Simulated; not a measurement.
## Run report: HgTe, geometry relaxation (part 1 of 2)

- system: HgTe (F-43m, 2 atoms in the cell)
- method: DFT LDA, scalar-relativistic, plane waves, PAW, no spin polarisation

The structure derives from an entry of the Crystallography Open Database. It belongs to a series of runs on one base structure; here: relaxed at 9 GPa. Figures and captions count atoms from 1; the log counts them from 0 in places.

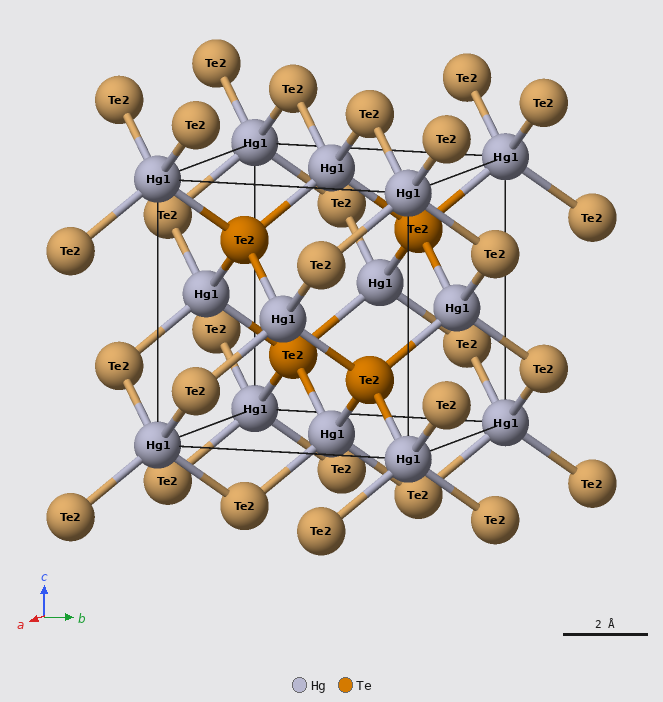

Fig. 1: The structure as given in the input (ball-and-stick view of the cell 4 times as large as that of the calculation, set on its symmetry axes, seen slightly off an axis; neighbours outside the cell are drawn fainter; atoms are numbered from 1 in the order of the input). Near neighbours in the crystal (not all of them lie inside the picture): Hg has 4 Te at 2.79 Å; Te has 4 Hg at 2.79 Å.

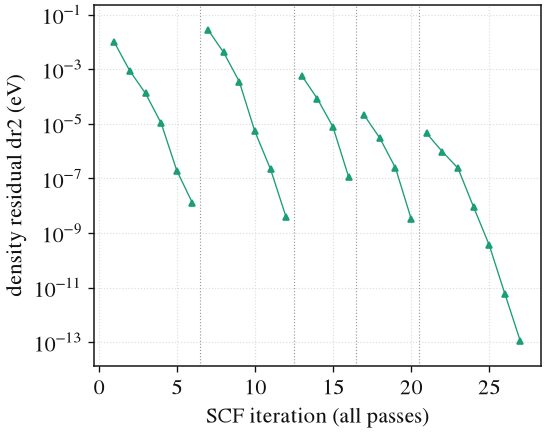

Fig. 2: Convergence of the self-consistent field: density residual dr2 against the SCF iteration. The dotted lines part the SCF passes of the relaxation: geometry steps, rejected trials and re-solves on a re-selected basis. The 5 passes take 4 to 7 iterations each, 27 in all.

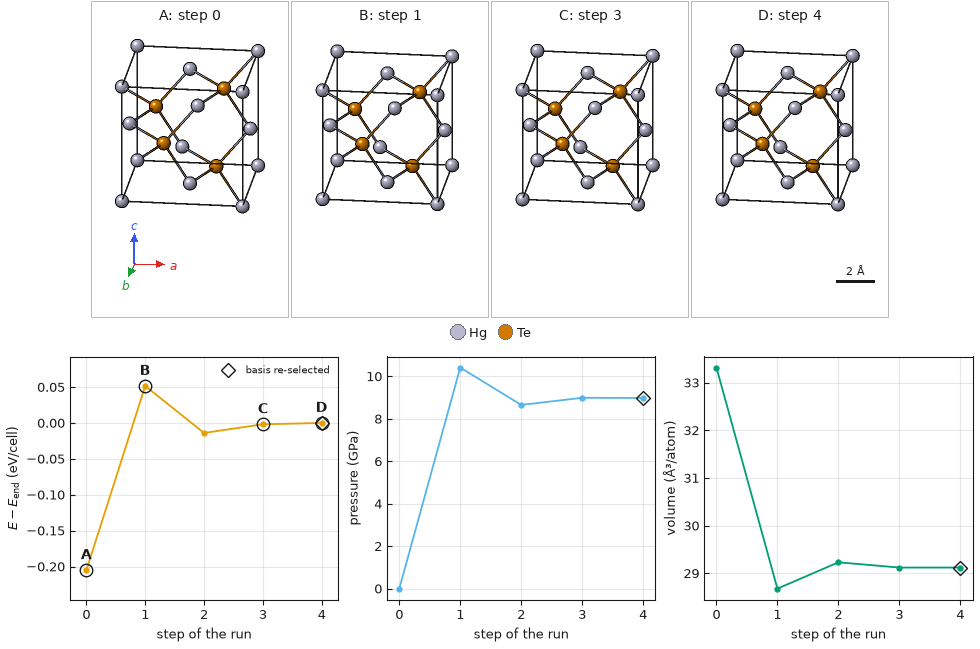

Fig. 3: Frames of the relaxation (ball-and-stick view of the cell 4 times as large as that of the calculation, set on its symmetry axes, seen at an oblique angle) above the curves, on which the letters mark them (the first geometry is step 0 here and step 1 in the log).

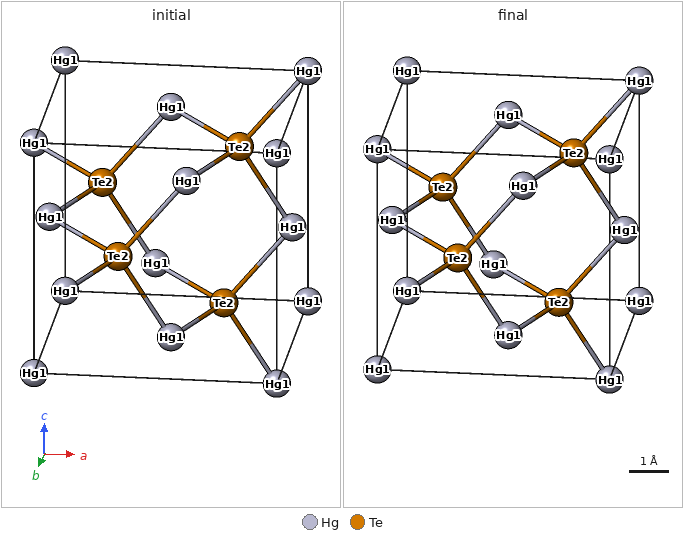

Fig. 4: Before (left) and after (right) the relaxation, at one scale (ball-and-stick view of the cell 4 times as large as that of the calculation, set on its symmetry axes, seen at an oblique angle). The atoms keep their places relative to the cell (all moves are under 0.005 Å). The volume changes by −12.6 %, with a = b = c 6.436 → 6.153 Å (−4.4 %). Distances before and after: Hg1–Te2 2.787 → 2.664 Å. The space group stays F-43m (No. 216). Over 3 geometry steps the energy rises by 0.203 eV per cell of the calculation. With the target pressure of 9 GPa, the enthalpy E + pV changes by −0.268 eV per cell of the calculation. All forces vanish by symmetry, so only the cell relaxes. The pressure goes from 0.00 to 8.98 GPa. A last SCF at the same geometry on a re-selected plane-wave basis shifts the energy by +1.8 meV per cell of the calculation. (Atoms are counted from 1 in the order of the input.)

The input that produced these results follows, with the program's output.

Input file
```yaml
crystal:
  lattice:
    - [0.0, 3.2177784144, 3.2177784144]
    - [3.2177784144, 0.0, 3.2177784144]
    - [3.2177784144, 3.2177784144, 0.0]
  atoms:
    - { symbol: Hg, position: [0.0, 0.0, 0.0] }
    - { symbol: Te, position: [0.75, 0.75, 0.75] }
basis:
  ecutwfc: 420
kpoints:
  mp_grid: { grid: [12, 12, 12] }
hamiltonian:
  xc: lda
scf:
  occupations: { method: fermi_dirac, width: 0.15 }
output:
  forces: true
  stress: true
  eigenvalues: true
relax:
  adjacent_minimum: "off"
  f_tol: 0.001
  max_steps: 60
  cell: { stress_tol: 0.02, p_target: 9.0 }
```

Run as:
```bash
dft run input.yaml --threads 1 --pin off --max-ram 3072MiB --backend cpu --events-out ev --progress --plain --runs-dir out
```

Output
```
Engine: dft, x86_64-unknown-linux-gnu
Pseudopotentials: kind: paw
Pseudopotential: Hg, paw, valence charge 20, recommended cutoff 420 eV (normal), Hg.paw
Pseudopotential: Te, paw, valence charge 16, recommended cutoff 420 eV (normal), Te.paw
Functional definition: SPW92
  exchange = slater_x
  correlation = pw_c
Crystal: 2 atoms, lattice volume = 66.634 Å³
Basis set: ecut = 420 eV, 1291 PW (Γ)
Bands: 22, of which v1, the nominal top of the filled ones, is band 18 counted from 1 (17 counted from 0)
Symmetry: 24 space group operations
Space group: F-43m (ITA 216), of the structure as read, at distance tolerance 4.1e-5 Å
k-points: 72 of 1728 (time reversal used)
Non-local potential: Hg, projectors of the file, l = 0: 3, l = 1: 2, l = 2: 2, l = 3: 1
Non-local potential: Te, projectors of the file, l = 0: 2, l = 1: 2, l = 2: 2, l = 3: 2
PAW form: soft (Blöchl's): semilocal exchange-correlation on the pseudo side does not see the compensation charge
PAW frozen core: Hg, regenerated for the run's functional, and the local potential with it (the file was generated under x = pbe(κ = 0.804, μ = 0.2195149727645171), c = pbe(β = 0.06672455060314922))
PAW frozen core: Te, regenerated for the run's functional, and the local potential with it (the file was generated under x = pbe(κ = 0.804, μ = 0.2195149727645171), c = pbe(β = 0.06672455060314922))
PAW one-centre angular grid: Hg, 590 points (default); XC on 64 Gauss nodes
PAW one-centre angular grid: Te, 590 points (default); XC on 64 Gauss nodes
Initial density: superposition of atomic densities (neutral atoms: chi_scale 0, normalization atom), corrected by the library's trained network
Initial wavefunctions: pseudopotential atomic-orbital guess
Functional: x = slater, c = lda
SCF iter   1: F=—  HF=-20349.894398 eV  |F-HF|=—  |Δ(HF+E_count)|=         —  Δρ=4.58e-3  dr2=9.71e-3  ethr=1.77e-3  ⟨swp⟩=5.8  Hψ=7268  notcnv=0
preconditioner: auto → none  [insulator: Δε(μ)=0.371 eV  Ē_g=10.560 eV  σ=0.150 eV  W_gap=0.54  n_scr=14 (ndim 8)  ℏωp=19.3 eV  f_vac=0.180  D(μ)=0.09/eV (n_scr^D=0)  ε∞_Penn≈4.3]
SCF iter   2: F=—  HF=-20349.891172 eV  |F-HF|=—  |Δ(HF+E_count)|=   3.23e-3  Δρ=1.91e-3  dr2=8.56e-4  ethr=2.70e-5  ⟨swp⟩=2.2  Hψ=3169  notcnv=0
SCF iter   3: F=—  HF=-20349.891201 eV  |F-HF|=—  |Δ(HF+E_count)|=   2.88e-5  Δρ=7.09e-4  dr2=1.30e-4  ethr=2.38e-6  ⟨swp⟩=1.0  Hψ=1584  notcnv=0
SCF iter   4: F=—  HF=-20349.891212 eV  |F-HF|=—  |Δ(HF+E_count)|=   1.15e-5  Δρ=1.09e-4  dr2=1.05e-5  ethr=3.60e-7  ⟨swp⟩=2.6  Hψ=2683  notcnv=0
SCF iter   5: F=—  HF=-20349.891206 eV  |F-HF|=—  |Δ(HF+E_count)|=   6.76e-6  Δρ=1.89e-5  dr2=1.94e-7  ethr=2.90e-8  ⟨swp⟩=2.0  Hψ=2163  notcnv=0
SCF iter   6: F=-20349.891206 eV  HF=-20349.891206 eV  |F-HF|=8.00e-9  |Δ(HF+E_count)|=   2.70e-8  Δρ=4.89e-6  dr2=1.27e-8  ethr=2.78e-10  ⟨swp⟩=6.2  Hψ=6828  notcnv=0
SCF 1 converged in 6 iterations: F = -20349.891206 eV  dr2 = 1.27e-8
  greatest PAW one-centre occupation: 1.000 electrons in one spin orbital (limit 2), on the Hg atom at site 0 (counted from 0), in its partial waves of l = 0
relax step   1: F+E_penalty+E_count = -20349.89120564 eV  Δ(F+E_penalty+E_count) = +0.000e0 eV  max|allowed force component| = 8.327e-17 eV/Å  Δτ_max = 0.0000 Å  P = -0.000 GPa  Ω = 66.634 Å³  (6 SCF iters, dr2 threshold 1.00e-7 eV, accepted)
Crystal: 2 atoms, lattice volume = 57.356 Å³
Basis set: ecut = 420 eV, 1139 PW (Γ)
Initial density: handed on by an earlier stage of this run
Initial wavefunctions: those handed on with the density
iter 1 solved again at ethr=7.42e-5 eV; its pass at ethr=3.10e-3 eV (dr2=2.67e-2 eV) is discarded
SCF iter   1: F=—  HF=-20349.643528 eV  |F-HF|=—  |Δ(HF+E_count)|=         —  Δρ=6.01e-3  dr2=2.79e-2  ethr=7.42e-5  ⟨swp⟩=1.4  Hψ=9773  notcnv=0
preconditioner: auto → none  [insulator: Δε(μ)=0.550 eV  Ē_g=11.323 eV  σ=0.150 eV  W_gap=0.72  n_scr=14 (ndim 8)  ℏωp=20.8 eV  f_vac=0.117  D(μ)=0.05/eV (n_scr^D=0)  ε∞_Penn≈4.4]
SCF iter   2: F=—  HF=-20349.635810 eV  |F-HF|=—  |Δ(HF+E_count)|=   7.72e-3  Δρ=2.78e-3  dr2=4.11e-3  ethr=7.42e-5  ⟨swp⟩=2.0  Hψ=2163  notcnv=0
SCF iter   3: F=—  HF=-20349.634540 eV  |F-HF|=—  |Δ(HF+E_count)|=   1.27e-3  Δρ=1.00e-3  dr2=3.53e-4  ethr=1.14e-5  ⟨swp⟩=2.0  Hψ=2732  notcnv=0
SCF iter   4: F=—  HF=-20349.634469 eV  |F-HF|=—  |Δ(HF+E_count)|=   7.06e-5  Δρ=1.32e-4  dr2=5.26e-6  ethr=9.80e-7  ⟨swp⟩=2.7  Hψ=2654  notcnv=0
SCF iter   5: F=—  HF=-20349.634470 eV  |F-HF|=—  |Δ(HF+E_count)|=   9.37e-7  Δρ=2.69e-5  dr2=2.19e-7  ethr=1.46e-8  ⟨swp⟩=2.8  Hψ=2795  notcnv=0
SCF iter   6: F=-20349.634470 eV  HF=-20349.634470 eV  |F-HF|=4.00e-10  |Δ(HF+E_count)|=   3.75e-8  Δρ=3.60e-6  dr2=3.79e-9  ethr=5.56e-10  ⟨swp⟩=6.2  Hψ=6629  notcnv=0
SCF 2 converged in 6 iterations: F = -20349.634470 eV  dr2 = 3.79e-9
relax step   2: F+E_penalty+E_count = -20349.63447034 eV  Δ(F+E_penalty+E_count) = +2.567e-1 eV  max|allowed force component| = 2.544e-17 eV/Å  Δτ_max = 0.0000 Å  P = +10.416 GPa  Ω = 57.356 Å³  energy of the carried Pulay correction = +2.097e-3 eV  (6 SCF iters, dr2 threshold 2.00e-7 eV, accepted)
Crystal: 2 atoms, lattice volume = 58.462 Å³
iter 1 solved again at ethr=1.60e-6 eV; its pass at ethr=3.10e-3 eV (dr2=5.77e-4 eV) is discarded
SCF iter   1: F=—  HF=-20349.700099 eV  |F-HF|=—  |Δ(HF+E_count)|=         —  Δρ=8.43e-4  dr2=5.86e-4  ethr=1.60e-6  ⟨swp⟩=2.1  Hψ=9535  notcnv=0
preconditioner: auto → none  [insulator: Δε(μ)=0.521 eV  Ē_g=11.303 eV  σ=0.150 eV  W_gap=0.70  n_scr=14 (ndim 8)  ℏωp=20.6 eV  f_vac=0.133  D(μ)=0.05/eV (n_scr^D=0)  ε∞_Penn≈4.3]
SCF iter   2: F=—  HF=-20349.699934 eV  |F-HF|=—  |Δ(HF+E_count)|=   1.65e-4  Δρ=3.95e-4  dr2=8.29e-5  ethr=1.60e-6  ⟨swp⟩=2.0  Hψ=2170  notcnv=0
SCF iter   3: F=—  HF=-20349.699913 eV  |F-HF|=—  |Δ(HF+E_count)|=   2.12e-5  Δρ=1.49e-4  dr2=7.66e-6  ethr=2.30e-7  ⟨swp⟩=2.0  Hψ=2178  notcnv=0
SCF iter   4: F=-20349.699912 eV  HF=-20349.699912 eV  |F-HF|=9.58e-8  |Δ(HF+E_count)|=   1.11e-6  Δρ=1.51e-5  dr2=1.14e-7  ethr=5.56e-10  ⟨swp⟩=4.8  Hψ=8431  notcnv=0
SCF 3 converged in 4 iterations: F = -20349.699912 eV  dr2 = 1.14e-7
```

The LDA cell relaxation behind this (2 atoms in its input) took 44 s of wall time on one thread of Intel Xeon 6975P-C (Granite Rapids), with a peak memory of 0.47 GiB. The host was shared with other jobs. The program was a development build.
